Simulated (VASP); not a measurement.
Geometry relaxation of O (part 1 of 2)

The run: geometry relaxation of O (P4/mmm, 1 atom in the cell). Method and program: Kohn-Sham DFT of a periodic cell, PBEsol, VASP PAW PBE potentials, recommended, no spin polarisation (VASP 6.6.1).

The structure derives from a Materials Project entry. It belongs to a series of runs on one base structure; here: the same input on the command line.

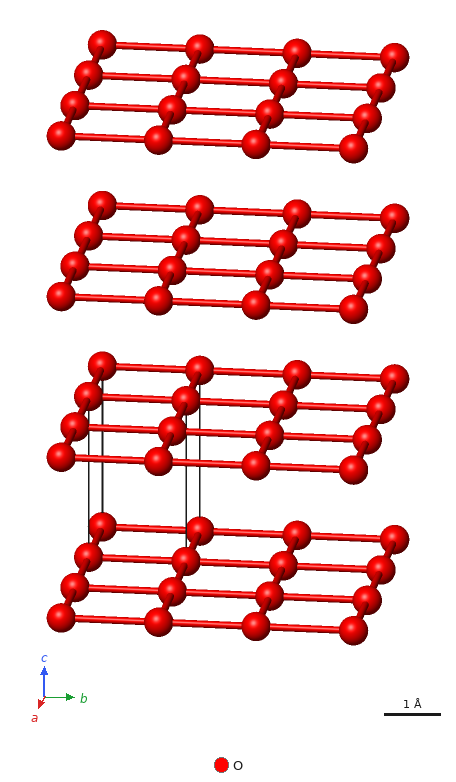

The structure as given in the input (ball-and-stick view of the cell of the calculation, repeated 3 × 3 × 3, seen at an oblique angle).

INCAR
```
  PREC = Accurate
  ENCUT = 600
  EDIFF = 1E-6
  ISMEAR = -1
  SIGMA = 0.1
  LREAL = False
  LASPH = True
  NELM = 100
  ALGO = Normal
  ISIF = 3
  LWAVE = False
  LCHARG = False
  GGA = PS
  IBRION = 2
  NSW = 80
  EDIFFG = -0.03
```

KPOINTS
```
Automatic mesh
0
Gamma
  14 14 8
```

POSCAR
```
O
1.0
    1.7755910000      0.0000000000      0.0000000000
    0.0000000000      1.7755910000      0.0000000000
    0.0000000000      0.0000000000      3.0530510000
O
1
Direct
    0.0000000000      0.0000000000      0.0000000000
```

Launch command:
```bash
cat potpaw_PBE.64/O/POTCAR > POTCAR
mpirun -np 1 vasp_std > vasp.out
```

OSZICAR
```
N       E                     dE             d eps       ncg     rms          rms(c)
DAV:   1     0.772931442839E+01    0.77293E+01   -0.38947E+03  2611   0.908E+02
DAV:   2    -0.381527606160E+01   -0.11545E+02   -0.11159E+02  3038   0.108E+02
DAV:   3    -0.386709205305E+01   -0.51816E-01   -0.51691E-01  3045   0.848E+00
DAV:   4    -0.386712954451E+01   -0.37491E-04   -0.37491E-04  3164   0.240E-01
DAV:   5    -0.386712958180E+01   -0.37296E-07   -0.37384E-07  3087   0.577E-03    0.285E+00
DAV:   6    -0.380121574155E+01    0.65914E-01   -0.26311E-02  2541   0.158E+00    0.160E+00
DAV:   7    -0.377440836275E+01    0.26807E-01   -0.35515E-02  2660   0.190E+00    0.913E-02
DAV:   8    -0.377439098087E+01    0.17382E-04   -0.81414E-04  2800   0.282E-01    0.538E-02
DAV:   9    -0.377440890051E+01   -0.17920E-04   -0.86866E-05  2653   0.967E-02    0.329E-02
DAV:  10    -0.377439815113E+01    0.10749E-04   -0.17118E-05  2828   0.409E-02    0.549E-03
DAV:  11    -0.377439776796E+01    0.38317E-06   -0.29878E-07  1911   0.587E-03
   1 F= -.37743978E+01 E0= -.37680721E+01  d E =-.377440E+01
       N       E                     dE             d eps       ncg     rms          rms(c)
DAV:   1    -0.378460871110E+01   -0.10211E-01   -0.58839E-01  2520   0.857E+00    0.717E-01
DAV:   2    -0.377752666802E+01    0.70820E-02   -0.10759E-02  2632   0.106E+00    0.334E-01
DAV:   3    -0.377546739759E+01    0.20593E-02   -0.49662E-03  2681   0.718E-01    0.408E-02
DAV:   4    -0.377538811394E+01    0.79284E-04   -0.32202E-04  2800   0.158E-01    0.170E-02
DAV:   5    -0.377538461975E+01    0.34942E-05   -0.15149E-05  2625   0.383E-02    0.651E-03
DAV:   6    -0.377538563458E+01   -0.10148E-05   -0.98063E-07  2562   0.111E-02    0.936E-04
DAV:   7    -0.377538565386E+01   -0.19281E-07   -0.37547E-08  1274   0.188E-03
   2 F= -.37753857E+01 E0= -.37698448E+01  d E =-.987886E-03
       N       E                     dE             d eps       ncg     rms          rms(c)
DAV:   1    -0.377743278097E+01   -0.20471E-02   -0.86533E-02  2520   0.327E+00    0.275E-01
DAV:   2    -0.377638123591E+01    0.10515E-02   -0.16110E-03  2632   0.410E-01    0.129E-01
DAV:   3    -0.377607269885E+01    0.30854E-03   -0.75750E-04  2681   0.280E-01    0.159E-02
DAV:   4    -0.377606037088E+01    0.12328E-04   -0.50868E-05  2793   0.625E-02    0.729E-03
DAV:   5    -0.377605961977E+01    0.75112E-06   -0.29680E-06  2562   0.168E-02
   3 F= -.37760596E+01 E0= -.37701972E+01  d E =-.166185E-02
       N       E                     dE             d eps       ncg     rms          rms(c)
DAV:   1    -0.377750132341E+01   -0.14410E-02   -0.44448E-02  2520   0.214E+00    0.206E-01
DAV:   2    -0.377655289418E+01    0.94843E-03   -0.15279E-03  2674   0.341E-01    0.853E-02
DAV:   3    -0.377635423569E+01    0.19866E-03   -0.71425E-04  2688   0.238E-01    0.168E-02
DAV:   4    -0.377634955635E+01    0.46793E-05   -0.37307E-05  2590   0.628E-02    0.830E-03
DAV:   5    -0.377634816926E+01    0.13871E-05   -0.10337E-05  2576   0.293E-02    0.321E-03
DAV:   6    -0.377634807907E+01    0.90194E-07   -0.62078E-07  2541   0.840E-03
   4 F= -.37763481E+01 E0= -.37704949E+01  d E =-.288459E-03
       N       E                     dE             d eps       ncg     rms          rms(c)
DAV:   1    -0.378744330293E+01   -0.11095E-01   -0.39453E-01  2520   0.637E+00    0.617E-01
DAV:   2    -0.377891343761E+01    0.85299E-02   -0.13614E-02  2688   0.102E+00    0.253E-01
DAV:   3    -0.377715009315E+01    0.17633E-02   -0.63640E-03  2695   0.708E-01    0.495E-02
DAV:   4    -0.377712239740E+01    0.27696E-04   -0.38900E-04  2576   0.203E-01    0.304E-02
DAV:   5    -0.377710188958E+01    0.20508E-04   -0.10695E-04  2555   0.964E-02    0.797E-03
DAV:   6    -0.377710287531E+01   -0.98573E-06   -0.32996E-06  2562   0.205E-02
   5 F= -.37771029E+01 E0= -.37712726E+01  d E =-.104326E-02
       N       E                     dE             d eps       ncg     rms          rms(c)
DAV:   1    -0.381882630973E+01   -0.41724E-01   -0.15278E+00  2520   0.125E+01    0.122E+00
DAV:   2    -0.378519732375E+01    0.33629E-01   -0.52909E-02  2688   0.201E+00    0.494E-01
DAV:   3    -0.377835892171E+01    0.68384E-02   -0.24784E-02  2758   0.139E+00    0.964E-02
DAV:   4    -0.377832470329E+01    0.34218E-04   -0.18941E-03  2555   0.451E-01    0.781E-02
DAV:   5    -0.377818936777E+01    0.13534E-03   -0.41449E-04  2534   0.195E-01    0.144E-02
DAV:   6    -0.377819365225E+01   -0.42845E-05   -0.13908E-05  2555   0.343E-02    0.211E-03
DAV:   7    -0.377819384967E+01   -0.19742E-06   -0.21514E-07  2702   0.496E-03
   6 F= -.37781938E+01 E0= -.37723928E+01  d E =-.213423E-02
       N       E                     dE             d eps       ncg     rms          rms(c)
DAV:   1    -0.393584647548E+01   -0.15765E+00   -0.57304E+00  2520   0.240E+01    0.240E+00
DAV:   2    -0.380553773496E+01    0.13031E+00   -0.19860E-01  2723   0.391E+00    0.944E-01
DAV:   3    -0.377961895543E+01    0.25919E-01   -0.93789E-02  2800   0.269E+00    0.184E-01
DAV:   4    -0.377936131087E+01    0.25764E-03   -0.52067E-03  2569   0.759E-01    0.112E-01
DAV:   5    -0.377912978425E+01    0.23153E-03   -0.47918E-04  2758   0.198E-01    0.486E-02
DAV:   6    -0.377909863192E+01    0.31152E-04   -0.17932E-04  2555   0.128E-01    0.502E-03
DAV:   7    -0.377910081006E+01   -0.21781E-05   -0.31452E-06  2625   0.186E-02    0.559E-03
DAV:   8    -0.377910037816E+01    0.43191E-06   -0.99260E-07  2576   0.992E-03
   7 F= -.37791004E+01 E0= -.37733030E+01  d E =-.304076E-02
```

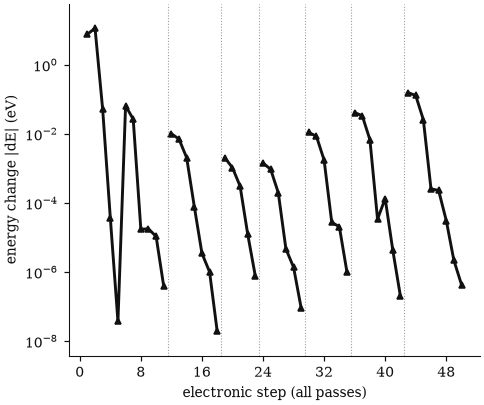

Convergence of the self-consistent field: energy change |dE| against the electronic step. Each stretch between dotted lines is the SCF of one geometry step of a relaxation. The 7 ionic steps take 5 to 11 electronic steps each. The density is held fixed in the first few steps, and dE rises again when its update begins.

Parts of OUTCAR
```
PREC = Accurate
   ENCUT = 600
   EDIFF = 1E-6
   ISMEAR = -1
   LREAL = False
   LASPH = True
   NELM = 100
   ISIF = 3
   GGA = PS
   IBRION = 2
   NSW = 80
   EDIFFG = -0.03

 ion  position               nearest neighbor table
   1  0.000  0.000  0.000-

  LATTYP: Found a simple tetragonal cell.
 ALAT       =     1.7755910000
 C/A-ratio  =     1.7194562261

  Lattice vectors:

 A1 = (   1.7755910000,   0.0000000000,   0.0000000000)
 A2 = (   0.0000000000,   1.7755910000,   0.0000000000)
 A3 = (   0.0000000000,   0.0000000000,   3.0530510000)

Analysis of symmetry for initial positions (statically):
=====================================================================
 Subroutine PRICEL returns:
 Original cell was already a primitive cell.

 Routine SETGRP: Setting up the symmetry group for a
 simple tetragonal supercell.

 Subroutine GETGRP returns: Found 16 space group operations
 (whereof 16 operations were pure point group operations)
 out of a pool of 16 trial point group operations.

The static configuration has the point symmetry D_4h.

Analysis of symmetry for dynamics (positions and initial velocities):
=====================================================================
 Subroutine PRICEL returns:
 Original cell was already a primitive cell.

 Routine SETGRP: Setting up the symmetry group for a
 simple tetragonal supercell.

 Subroutine GETGRP returns: Found 16 space group operations
 (whereof 16 operations were pure point group operations)
 out of a pool of 16 trial point group operations.

The dynamic configuration has the point symmetry D_4h.

 Subroutine INISYM returns: Found 16 space group operations
 (whereof 16 operations are pure point group operations),
 and found     1 'primitive' translations

----------------------------------------------------------------------------------------

                                     Primitive cell

  volume of cell :       9.6254

  direct lattice vectors                    reciprocal lattice vectors
     1.775591000  0.000000000  0.000000000     0.563192762  0.000000000  0.000000000
     0.000000000  1.775591000  0.000000000     0.000000000  0.563192762  0.000000000
     0.000000000  0.000000000  3.053051000     0.000000000  0.000000000  0.327541204

  length of vectors
     1.775591000  1.775591000  3.053051000     0.563192762  0.563192762  0.327541204

  position of ions in fractional coordinates (direct lattice)
     0.000000000  0.000000000  0.000000000

  ion indices of the primitive-cell ions
   primitive index   ion index
                 1           1

----------------------------------------------------------------------------------------

 KPOINTS: Automatic mesh

Automatic generation of k-mesh.
 Grid dimensions read from file:
 generate k-points for:   14   14    8

 Generating k-lattice:

  Cartesian coordinates                     Fractional coordinates (reciprocal lattice)
     0.040228054  0.000000000  0.000000000     0.071428571  0.000000000  0.000000000
     0.000000000  0.040228054  0.000000000     0.000000000  0.071428571  0.000000000
     0.000000000  0.000000000  0.040942650     0.000000000  0.000000000  0.125000000

  Length of vectors
     0.040228054  0.040228054  0.040942650

  Shift w.r.t. Gamma in fractional coordinates (k-lattice)
     0.000000000  0.000000000  0.000000000

 Subroutine IBZKPT returns following result:
 ===========================================

 Found    180 irreducible k-points:

 Following reciprocal coordinates:
            Coordinates               Weight
  0.000000  0.000000  0.000000      1.000000
  0.071429  0.000000  0.000000      4.000000
  0.142857  0.000000  0.000000      4.000000
  0.214286  0.000000  0.000000      4.000000
  0.285714  0.000000  0.000000      4.000000
  0.357143  0.000000  0.000000      4.000000
  0.428571  0.000000  0.000000      4.000000
  0.500000  0.000000  0.000000      2.000000
  0.071429  0.071429  0.000000      4.000000
  0.142857  0.071429  0.000000      8.000000
  0.214286  0.071429  0.000000      8.000000
  0.285714  0.071429  0.000000      8.000000
  0.357143  0.071429  0.000000      8.000000
  0.428571  0.071429  0.000000      8.000000
  0.500000  0.071429  0.000000      4.000000
  0.142857  0.142857  0.000000      4.000000
  0.214286  0.142857  0.000000      8.000000
  0.285714  0.142857  0.000000      8.000000
  0.357143  0.142857  0.000000      8.000000
  0.428571  0.142857  0.000000      8.000000
  0.500000  0.142857  0.000000      4.000000
  0.214286  0.214286  0.000000      4.000000
  0.285714  0.214286  0.000000      8.000000
  0.357143  0.214286  0.000000      8.000000
 [... further k-points ...]
   k-points           NKPTS =    180   k-points in BZ     NKDIM =    180   number of bands    NBANDS=      7
   number of dos      NEDOS =    301   number of ions     NIONS =      1
   total plane-waves  NPLWV =   4704
   dimension x,y,z NGX =    14 NGY =   14 NGZ =   24
   dimension x,y,z NGXF=    28 NGYF=   28 NGZF=   48
   ions per type =               1
   NGX,Y,Z   is equivalent  to a cutoff of  13.11, 13.11, 13.07 a.u.
   NGXF,Y,Z  is equivalent  to a cutoff of  26.22, 26.22, 26.14 a.u.
 SYSTEM =  unknown system
   PREC   = accura    normal or accurate (medium, high low for compatibility)
   ISTART =      0    job   : 0-new  1-cont  2-samecut
   ICHARG =      2    charge: 1-file 2-atom 10-const
   ISPIN  =      1    spin polarized calculation?
   LNONCOLLINEAR =      F non collinear calculations
   LSORBIT =      F    spin-orbit coupling
   LASPH  =      T    aspherical Exc in radial PAW
   ENCUT  =  600.0 eV  44.10 Ry    6.64 a.u.   3.55  3.55  6.10*2*pi/ulx,y,z
   NELM   =    100;   NELMIN=  2; NELMDL= -5     # of ELM steps
   EDIFF  = 0.1E-05   stopping-criterion for ELM
   LREAL  =      F    real-space projection
   EDIFFG = -.3E-01   stopping-criterion for IOM
   NSW    =     80    number of steps for IOM
   IBRION =      2    ionic relax: 0-MD 1-quasi-New 2-CG
   NFREE  =      1    steps in history (QN), initial steepest desc. (CG)
   ISIF   =      3    stress and relaxation
   ISYM   =      2    0-nonsym 1-usesym 2-fastsym
   POTIM  = 0.5000    time-step for ionic-motion
   TEBEG  =    0.0;   TEEND  =   0.0 temperature during run
   PSTRESS=    0.0 pullay stress
   NELECT =       6.0000    total number of electrons
   NUPDOWN=      -1.0000    fix difference up-down
   EMIN   =  10.00;   EMAX   =-10.00  energy-range for DOS
   EFERMI =   0.00;   METHOD = LEGACY
   ISMEAR =    -1;   SIGMA  =   0.10  broadening in eV -4-tet -1-fermi 0-gaus
   EFERMI_NEDOS =   21; number of points for ismear=-14 and -15
   IALGO  =     38    algorithm
   IMIX   =      4    mixing-type and parameters
     AMIX     =   0.40;   BMIX     =  1.00
     AMIX_MAG =   1.60;   BMIX_MAG =  1.00
  volume/ion in A,a.u.               =       9.63        64.96
  Fermi-wavevector in a.u.,A,eV,Ry     =   1.398466  2.642718 26.609014  1.955707
  Thomas-Fermi vector in A             =   2.521621
   LORBIT       =      0    0 simple, 1 ext, 2 COOP (PROOUT), +10 PAW based schemes
   GGA     = PS    functional components
   LHFCALC =     F    Hartree Fock is set to
   AEXX    =    0.0000 exact exchange contribution
   IVDW    =     0    specifies the selected vdW correction
   LEPSILON=     F    determine dielectric tensor
   LRPA    =     F    only Hartree local field effects (RPA)
 conjugate gradient relaxation of ions
 non-spin polarized calculation
  energy-cutoff  :      600.00
  volume of cell :        9.63
 maximum number of plane-waves:       334
   NGX =  7   NGY =  7   NGZ = 13

--------------------------------------- Ionic step        1  -------------------------------------------

 number of electron       6.0000005 magnetization

 Free energy of the ion-electron system (eV)
  ---------------------------------------------------
  ext. energy  EPLUGINS =         0.00000000
  ---------------------------------------------------
  free energy    TOTEN  =        -3.77439777 eV

  energy without entropy =       -3.76174647  energy(sigma->0) =       -3.76807212

------------------------ aborting loop because EDIFF is reached ----------------------------------------

  FORCE on cell =-STRESS in cart. coord.  units (eV):
  Direction    XX          YY          ZZ          XY          YZ          ZX
  --------------------------------------------------------------------------------------
  -------------------------------------------------------------------------------------
  Total       -0.2275487     -0.2275487      0.0789294      0.0000000      0.0000000     -0.0000000
  in kB      -37.8760712    -37.8760712     13.1379984      0.0000000      0.0000000     -0.0000000
  external PRESSURE =     -20.8713814 kB  Pullay stress =       0.0000000 kB

 VOLUME and BASIS-vectors are now :
 -----------------------------------------------------------------------------
  energy-cutoff  :      600.00
  volume of cell :        9.63
      direct lattice vectors                 reciprocal lattice vectors
     1.775591000  0.000000000  0.000000000     0.563192762  0.000000000  0.000000000
     0.000000000  1.775591000  0.000000000     0.000000000  0.563192762  0.000000000
     0.000000000  0.000000000  3.053051000     0.000000000  0.000000000  0.327541204

 POSITION                                       TOTAL-FORCE (eV/Angst)
 -----------------------------------------------------------------------------------
      0.00000      0.00000      0.00000         0.000000      0.000000      0.000000
 -----------------------------------------------------------------------------------
    total drift:                               -0.000000     -0.000000      0.000000
```

The PBEsol cell relaxation behind this needed 36 s on one MPI rank of Intel Xeon Platinum 8375C (Ice Lake). The host was shared with other jobs.
